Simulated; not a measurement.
## Geometry relaxation, with input and output: Rh (part 1 of 2)

Rh (P6₃/mmc, 2 atoms in the cell), computed with DFT LDA, scalar-relativistic, plane waves, PAW, no spin polarisation.

The structure derives from a Materials Project entry. It belongs to a series of runs on one base structure; here: relaxed at 7 GPa.

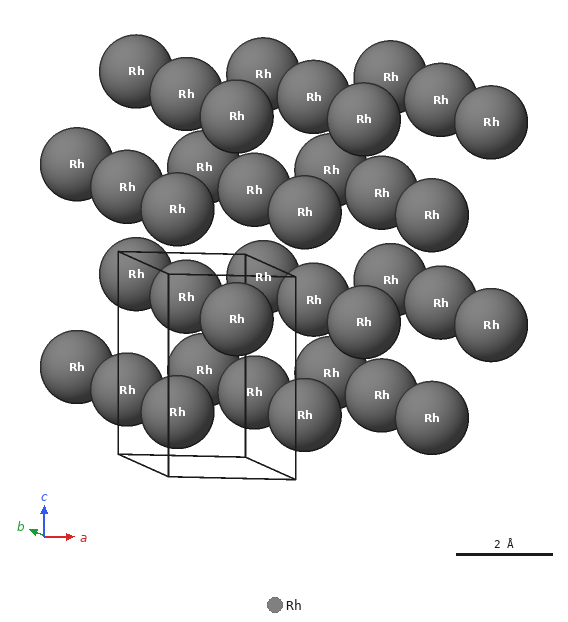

Fig. 1: The input geometry (spheres-only view of the cell of the calculation, repeated 3 × 3 × 2, seen slightly off an axis).

**Summary**

| quantity | value |
| --- | --- |
| outcome | converged |
| space group (tolerance 0.01 Å) | P6₃/mmc (194) |
| electrons treated | 34 |
| free energy | −12557.3164 eV |
| Fermi energy | 23.739 eV |
| gap on the k-point mesh | none (metallic) |
| pressure | 7.00 GPa |
| final volume | 26.07 Å³ |
| largest force (length of the vector) at the end | under 0.001 eV/Å |
| final cell | a = 2.653 Å, b = 2.653 Å, c = 4.278 Å, α = 90.00°, β = 90.00°, γ = 120.00° |
| hardware | 1 thread of Intel Xeon (Granite Rapids), 32 GiB of memory available, shared host |
| wall time | 21 s |
| peak memory | 0.45 GiB |

**Notes**

Results for this metal are sensitive to the k-point mesh. The cell was relaxed to the target pressure of the input; what is minimised is then the enthalpy E + pV.

**Input file**
```yaml
crystal:
  lattice:
    - [2.672321942, 0.0, 0.0]
    - [-1.336160971, 2.3142986889, 0.0]
    - [0.0, 0.0, 4.3062491848]
  atoms:
    - { symbol: Rh, position: [0.6666666667, 0.3333333333, 0.75] }
    - { symbol: Rh, position: [0.3333333333, 0.6666666667, 0.25] }
basis:
  ecutwfc: 420
kpoints:
  mp_grid: { grid: [18, 18, 10] }
hamiltonian:
  xc: lda
scf:
  occupations: { method: fermi_dirac, width: 0.15 }
output:
  forces: true
  stress: true
  eigenvalues: true
  write_density: true
  write_potential: true
  elf: true
  volumetric_format: npy
relax:
  adjacent_minimum: "off"
  f_tol: 0.001
  max_steps: 60
  cell: { stress_tol: 0.02, p_target: 7.0 }
```

Run as:
```bash
dft run input.yaml --threads 1 --pin off --max-ram 3072MiB --backend cpu --events-out ev --progress --plain --runs-dir out
```

**Output**
```
Engine: dft, x86_64-unknown-linux-gnu
Pseudopotentials: kind: paw
Pseudopotential: Rh, paw, valence charge 17, recommended cutoff 420 eV (normal), Rh.paw
Functional definition: SPW92
  exchange = slater_x
  correlation = pw_c
Crystal: 2 atoms, lattice volume = 26.632 Å³
Basis set: ecut = 420 eV, 537 PW (Γ)
Bands: 21, of which v1, the nominal top of the filled ones, is band 17 counted from 1 (16 counted from 0)
Symmetry: 24 space group operations
Space group: P63/mmc (ITA 194), of the structure as read, at distance tolerance 3.0e-5 Å
k-points: 222 of 3240
Non-local potential: Rh, projectors of the file, l = 0: 3, l = 1: 2, l = 2: 2, l = 3: 1
PAW form: soft (Blöchl's): semilocal exchange-correlation on the pseudo side does not see the compensation charge
PAW frozen core: Rh, regenerated for the run's functional, and the local potential with it (the file was generated under x = pbe(κ = 0.804, μ = 0.2195149727645171), c = pbe(β = 0.06672455060314922))
PAW one-centre angular grid: Rh, 590 points (default); XC on 64 Gauss nodes
Initial density: superposition of atomic densities (neutral atoms: chi_scale 0, normalization atom), corrected by the library's trained network
Initial wavefunctions: pseudopotential atomic-orbital guess
Functional: x = slater, c = lda
SCF iter   1: F=—  HF=-12557.333228 eV  |F-HF|=—  |Δ(HF+E_count)|=         —  Δρ=1.30e-2  dr2=2.18e-2  ethr=1.77e-3  ⟨swp⟩=4.7  Hψ=17854  notcnv=0
preconditioner: auto → none  [metal: Δε(μ)=0.009 eV  Ē_g=7.822 eV  σ=0.150 eV  W_gap=0.01  n_scr=8 (ndim 8)  ℏωp=30.5 eV  f_vac=0.000  D(μ)=3.03/eV (n_scr^D=36)  sad-step TF]
SCF iter   2: F=—  HF=-12557.330335 eV  |F-HF|=—  |Δ(HF+E_count)|=   2.89e-3  Δρ=7.00e-3  dr2=5.97e-3  ethr=6.41e-5  ⟨swp⟩=1.8  Hψ=8001  notcnv=0
SCF iter   3: F=—  HF=-12557.328514 eV  |F-HF|=—  |Δ(HF+E_count)|=   1.82e-3  Δρ=2.36e-4  dr2=4.79e-6  ethr=1.75e-5  ⟨swp⟩=2.0  Hψ=6479  notcnv=0
SCF iter   4: F=—  HF=-12557.328525 eV  |F-HF|=—  |Δ(HF+E_count)|=   1.08e-5  Δρ=6.76e-5  dr2=6.81e-7  ethr=1.41e-8  ⟨swp⟩=2.1  Hψ=8675  notcnv=0
iter 5 did not close the SCF: its close was put off for the readings that it lacked (scf_convergence_deferred on its scf_iter line)
SCF iter   5: F=-12557.328525 eV  HF=-12557.328525 eV  |F-HF|=4.97e-9  |Δ(HF+E_count)|=   1.40e-7  Δρ=1.22e-5  dr2=9.77e-9  ethr=2.00e-9  ⟨swp⟩=2.0  Hψ=7525  notcnv=0
SCF iter   6: F=-12557.328525 eV  HF=-12557.328525 eV  |F-HF|=1.87e-10  |Δ(HF+E_count)|=   2.24e-9  Δρ=1.56e-6  dr2=2.66e-10  ethr=2.87e-11  ⟨swp⟩=4.8  Hψ=26791  notcnv=0
SCF 1 converged in 6 iterations: F = -12557.328525 eV  dr2 = 2.66e-10
  greatest PAW one-centre occupation: 1.000 electrons in one spin orbital (limit 2), on the Rh atom at site 1 (counted from 0), in its partial waves of l = 0
relax step   1: F+E_penalty+E_count = -12557.32852503 eV  Δ(F+E_penalty+E_count) = +0.000e0 eV  max|allowed force component| = 3.932e-17 eV/Å  Δτ_max = 0.0000 Å  P = +0.002 GPa  Ω = 26.632 Å³  (6 SCF iters, dr2 threshold 1.00e-7 eV, accepted)
Crystal: 2 atoms, lattice volume = 25.555 Å³
Basis set: ecut = 420 eV, 525 PW (Γ)
Initial density: handed on by an earlier stage of this run
Initial wavefunctions: those handed on with the density
iter 1 solved again at ethr=9.99e-6 eV; its pass at ethr=3.10e-3 eV (dr2=3.40e-3 eV) is discarded
SCF iter   1: F=—  HF=-12557.284133 eV  |F-HF|=—  |Δ(HF+E_count)|=         —  Δρ=3.62e-3  dr2=2.60e-3  ethr=9.99e-6  ⟨swp⟩=1.0  Hψ=23463  notcnv=0
preconditioner: auto → none  [metal: Δε(μ)=0.020 eV  Ē_g=8.199 eV  σ=0.150 eV  W_gap=0.03  n_scr=8 (ndim 8)  ℏωp=31.2 eV  f_vac=0.000  D(μ)=2.85/eV (n_scr^D=36)]
SCF iter   2: F=—  HF=-12557.283476 eV  |F-HF|=—  |Δ(HF+E_count)|=   6.58e-4  Δρ=1.42e-3  dr2=1.70e-4  ethr=7.65e-6  ⟨swp⟩=2.0  Hψ=6506  notcnv=0
SCF iter   3: F=—  HF=-12557.283459 eV  |F-HF|=—  |Δ(HF+E_count)|=   1.70e-5  Δρ=4.44e-4  dr2=1.80e-5  ethr=5.01e-7  ⟨swp⟩=1.0  Hψ=4662  notcnv=0
iter 4 did not close the SCF: its close was put off for the readings that it lacked (scf_convergence_deferred on its scf_iter line)
SCF iter   4: F=-12557.283459 eV  HF=-12557.283459 eV  |F-HF|=1.12e-8  |Δ(HF+E_count)|=   1.90e-9  Δρ=2.87e-5  dr2=3.23e-8  ethr=5.29e-8  ⟨swp⟩=2.1  Hψ=7955  notcnv=0
iter 5 did not close the SCF: its close was put off for the readings that it lacked (scf_convergence_deferred on its scf_iter line)
SCF iter   5: F=-12557.283459 eV  HF=-12557.283459 eV  |F-HF|=1.37e-9  |Δ(HF+E_count)|=   1.79e-8  Δρ=4.23e-6  dr2=1.79e-9  ethr=9.51e-11  ⟨swp⟩=2.2  Hψ=8609  notcnv=0
SCF iter   6: F=-12557.283459 eV  HF=-12557.283459 eV  |F-HF|=1.46e-11  |Δ(HF+E_count)|=  6.88e-10  Δρ=4.75e-7  dr2=2.13e-11  ethr=5.25e-12  ⟨swp⟩=4.4  Hψ=26217  notcnv=0
SCF 2 converged in 6 iterations: F = -12557.283459 eV  dr2 = 2.13e-11
relax step   2: F+E_penalty+E_count = -12557.28345879 eV  Δ(F+E_penalty+E_count) = +4.507e-2 eV  max|allowed force component| = 4.626e-17 eV/Å  Δτ_max = 0.0000 Å  P = +14.177 GPa  Ω = 25.555 Å³  energy of the carried Pulay correction = +6.622e-4 eV  (6 SCF iters, dr2 threshold 2.00e-7 eV, accepted)
Crystal: 2 atoms, lattice volume = 26.089 Å³
iter 1 solved again at ethr=1.67e-6 eV; its pass at ethr=3.10e-3 eV (dr2=5.67e-4 eV) is discarded
SCF iter   1: F=—  HF=-12557.317872 eV  |F-HF|=—  |Δ(HF+E_count)|=         —  Δρ=1.78e-3  dr2=6.41e-4  ethr=1.67e-6  ⟨swp⟩=2.0  Hψ=23594  notcnv=0
preconditioner: auto → none  [metal: Δε(μ)=0.007 eV  Ē_g=8.008 eV  σ=0.150 eV  W_gap=0.01  n_scr=8 (ndim 8)  ℏωp=30.8 eV  f_vac=0.000  D(μ)=2.96/eV (n_scr^D=36)]
SCF iter   2: F=—  HF=-12557.317716 eV  |F-HF|=—  |Δ(HF+E_count)|=   1.56e-4  Δρ=7.12e-4  dr2=4.45e-5  ethr=1.67e-6  ⟨swp⟩=2.0  Hψ=6521  notcnv=0
SCF iter   3: F=—  HF=-12557.317711 eV  |F-HF|=—  |Δ(HF+E_count)|=   5.09e-6  Δρ=2.18e-4  dr2=4.62e-6  ethr=1.31e-7  ⟨swp⟩=1.0  Hψ=4695  notcnv=0
iter 4 did not close the SCF: its close was put off for the readings that it lacked (scf_convergence_deferred on its scf_iter line)
SCF iter   4: F=-12557.317711 eV  HF=-12557.317711 eV  |F-HF|=2.20e-9  |Δ(HF+E_count)|=   2.37e-8  Δρ=1.39e-5  dr2=7.78e-9  ethr=1.36e-8  ⟨swp⟩=2.1  Hψ=7813  notcnv=0
iter 5 did not close the SCF: its close was put off for the readings that it lacked (scf_convergence_deferred on its scf_iter line)
SCF iter   5: F=-12557.317711 eV  HF=-12557.317711 eV  |F-HF|=5.97e-10  |Δ(HF+E_count)|=   4.61e-9  Δρ=2.28e-6  dr2=6.91e-10  ethr=2.29e-11  ⟨swp⟩=2.0  Hψ=8547  notcnv=0
SCF iter   6: F=-12557.317711 eV  HF=-12557.317711 eV  |F-HF|=0.00e0  |Δ(HF+E_count)|=  2.73e-10  Δρ=2.56e-7  dr2=7.15e-12  ethr=2.03e-12  ⟨swp⟩=4.0  Hψ=24773  notcnv=0
SCF 3 converged in 6 iterations: F = -12557.317711 eV  dr2 = 7.15e-12
relax step   3: F+E_penalty+E_count = -12557.31771096 eV  Δ(F+E_penalty+E_count) = -3.425e-2 eV  max|allowed force component| = 8.327e-17 eV/Å  Δτ_max = 0.0000 Å  P = +6.713 GPa  Ω = 26.089 Å³  energy of the carried Pulay correction = +3.304e-4 eV  (6 SCF iters, dr2 threshold 2.00e-7 eV, accepted)
Crystal: 2 atoms, lattice volume = 26.068 Å³
iter 1 solved again at ethr=2.24e-9 eV; its pass at ethr=3.10e-3 eV (dr2=7.61e-7 eV) is discarded
SCF iter   1: F=—  HF=-12557.316828 eV  |F-HF|=—  |Δ(HF+E_count)|=         —  Δρ=7.10e-5  dr2=1.04e-6  ethr=2.24e-9  ⟨swp⟩=2.0  Hψ=22777  notcnv=0
preconditioner: auto → none  [metal: Δε(μ)=0.011 eV  Ē_g=8.015 eV  σ=0.150 eV  W_gap=0.02  n_scr=8 (ndim 8)  ℏωp=30.9 eV  f_vac=0.000  D(μ)=2.95/eV (n_scr^D=36)]
iter 2 did not close the SCF: its close was put off for the readings that it lacked (scf_convergence_deferred on its scf_iter line)
SCF iter   2: F=-12557.316828 eV  HF=-12557.316828 eV  |F-HF|=1.14e-8  |Δ(HF+E_count)|=   2.61e-7  Δρ=2.80e-5  dr2=6.84e-8  ethr=2.24e-9  ⟨swp⟩=2.0  Hψ=6619  notcnv=0
iter 3 did not close the SCF: its close was put off for the readings that it lacked (scf_convergence_deferred on its scf_iter line)
SCF iter   3: F=-12557.316828 eV  HF=-12557.316828 eV  |F-HF|=9.60e-10  |Δ(HF+E_count)|=   7.57e-9  Δρ=8.66e-6  dr2=7.38e-9  ethr=2.01e-10  ⟨swp⟩=1.0  Hψ=4662  notcnv=0
iter 4 did not close the SCF: its close was put off for the readings that it lacked (scf_convergence_deferred on its scf_iter line)
SCF iter   4: F=-12557.316828 eV  HF=-12557.316828 eV  |F-HF|=1.09e-11  |Δ(HF+E_count)|=  2.00e-10  Δρ=5.45e-7  dr2=1.30e-11  ethr=2.17e-11  ⟨swp⟩=2.1  Hψ=6886  notcnv=0
iter 5 did not close the SCF: its close was put off for the readings that it lacked (scf_convergence_deferred on its scf_iter line)
SCF iter   5: F=-12557.316828 eV  HF=-12557.316828 eV  |F-HF|=3.64e-12  |Δ(HF+E_count)|=  1.46e-11  Δρ=5.44e-8  dr2=3.05e-13  ethr=1.00e-12  ⟨swp⟩=1.0  Hψ=4662  notcnv=0
SCF iter   6: F=-12557.316828 eV  HF=-12557.316828 eV  |F-HF|=1.82e-12  |Δ(HF+E_count)|=    0.00e0  Δρ=1.23e-8  dr2=1.26e-14  ethr=1.00e-12  ⟨swp⟩=3.2  Hψ=17438  notcnv=0
SCF 4 converged in 6 iterations: F = -12557.316828 eV  dr2 = 1.26e-14
relax step   4: F+E_penalty+E_count = -12557.31682781 eV  Δ(F+E_penalty+E_count) = +8.832e-4 eV  max|allowed force component| = 6.476e-17 eV/Å  Δτ_max = 0.0000 Å  P = +6.989 GPa  Ω = 26.068 Å³  energy of the carried Pulay correction = +3.433e-4 eV  (6 SCF iters, dr2 threshold 2.00e-7 eV, accepted)
Initial wavefunctions: pseudopotential atomic-orbital guess (no wavefunctions were taken with the density)
iter 1 solved again at ethr=2.81e-8 eV; its pass at ethr=3.10e-3 eV (dr2=9.57e-6 eV) is discarded
SCF iter   1: F=—  HF=-12557.316508 eV  |F-HF|=—  |Δ(HF+E_count)|=         —  Δρ=4.13e-5  dr2=3.64e-8  ethr=2.81e-8  ⟨swp⟩=3.2  Hψ=31118  notcnv=0
SCF iter   2: F=—  HF=-12557.316507 eV  |F-HF|=—  |Δ(HF+E_count)|=   3.15e-7  Δρ=1.98e-5  dr2=8.40e-9  ethr=1.07e-10  ⟨swp⟩=2.1  Hψ=8057  notcnv=0
SCF iter   3: F=—  HF=-12557.316507 eV  |F-HF|=—  |Δ(HF+E_count)|=   4.04e-9  Δρ=1.40e-6  dr2=3.87e-10  ethr=2.47e-11  ⟨swp⟩=2.0  Hψ=5153  notcnv=0
SCF iter   4: F=—  HF=-12557.316507 eV  |F-HF|=—  |Δ(HF+E_count)|=  1.33e-10  Δρ=4.36e-7  dr2=1.59e-11  ethr=1.14e-12  ⟨swp⟩=2.2  Hψ=7995  notcnv=0
iter 5 did not close the SCF: its close was put off for the readings that it lacked (scf_convergence_deferred on its scf_iter line)
SCF iter   5: F=-12557.316507 eV  HF=-12557.316507 eV  |F-HF|=1.82e-12  |Δ(HF+E_count)|=    0.00e0  Δρ=8.37e-8  dr2=5.49e-13  ethr=1.00e-12  ⟨swp⟩=1.0  Hψ=4662  notcnv=0
iter 6 did not close the SCF: its close was put off for the readings that it lacked (scf_convergence_deferred on its scf_iter line)
SCF iter   6: F=-12557.316507 eV  HF=-12557.316507 eV  |F-HF|=3.64e-12  |Δ(HF+E_count)|=  3.64e-12  Δρ=1.14e-8  dr2=2.23e-14  ethr=1.00e-12  ⟨swp⟩=1.0  Hψ=4662  notcnv=0
iter 7 did not close the SCF: its close was put off for the readings that it lacked (scf_convergence_deferred on its scf_iter line)
SCF iter   7: F=-12557.316507 eV  HF=-12557.316507 eV  |F-HF|=0.00e0  |Δ(HF+E_count)|=  3.64e-12  Δρ=3.63e-9  dr2=1.98e-15  ethr=1.00e-12  ⟨swp⟩=1.0  Hψ=4662  notcnv=0
iter 8 did not close the SCF: its close was put off for the readings that it lacked (scf_convergence_deferred on its scf_iter line)
SCF iter   8: F=-12557.316507 eV  HF=-12557.316507 eV  |F-HF|=0.00e0  |Δ(HF+E_count)|=    0.00e0  Δρ=5.85e-10  dr2=6.14e-17  ethr=1.00e-12  ⟨swp⟩=1.0  Hψ=4662  notcnv=0
SCF iter   9: F=-12557.316507 eV  HF=-12557.316507 eV  |F-HF|=3.64e-12  |Δ(HF+E_count)|=    0.00e0  Δρ=1.70e-10  dr2=3.30e-18  ethr=1.00e-12  ⟨swp⟩=1.4  Hψ=10539  notcnv=0
SCF 5 converged in 9 iterations: F = -12557.316507 eV  dr2 = 3.30e-18
relax step   5: F+E_penalty+E_count = -12557.31650721 eV  Δ(F+E_penalty+E_count) = +3.206e-4 eV  max|allowed force component| = 6.476e-17 eV/Å  Δτ_max = 0.0000 Å  P = +6.980 GPa  Ω = 26.068 Å³  stress off target by 2.30e-2 GPa  SCF on the basis re-selected at this cell (its energy is not comparable with the rows above)  (9 SCF iters)
basis re-selected at this cell: Δ(F+E_penalty+E_count) = +3.206e-4 eV, ΔP = -0.009 GPa vs the last step (what re-selecting the basis moved, of the pressure what is left beyond the Pulay correction that the steps carried, after the strain that the cell walked since its last selection, with what the two solves' SCF thresholds leave and, on support functions, any second-order correction that the steps lacked; it is no measure of the basis error at this ecutwfc). This SCF's stress stands 2.30e-2 GPa from its target on what of the cell is left free (relax.cell.stress_tol is 2.00e-2 GPa) and its largest allowed force component is 6.48e-17 eV/Å (relax.f_tol is 1.00e-3 eV/Å): not within both, so this SCF does not close the relaxation
Crystal: 2 atoms, lattice volume = 26.067 Å³
iter 1 solved again at ethr=2.74e-11 eV; its pass at ethr=3.10e-3 eV (dr2=9.33e-9 eV) is discarded
```
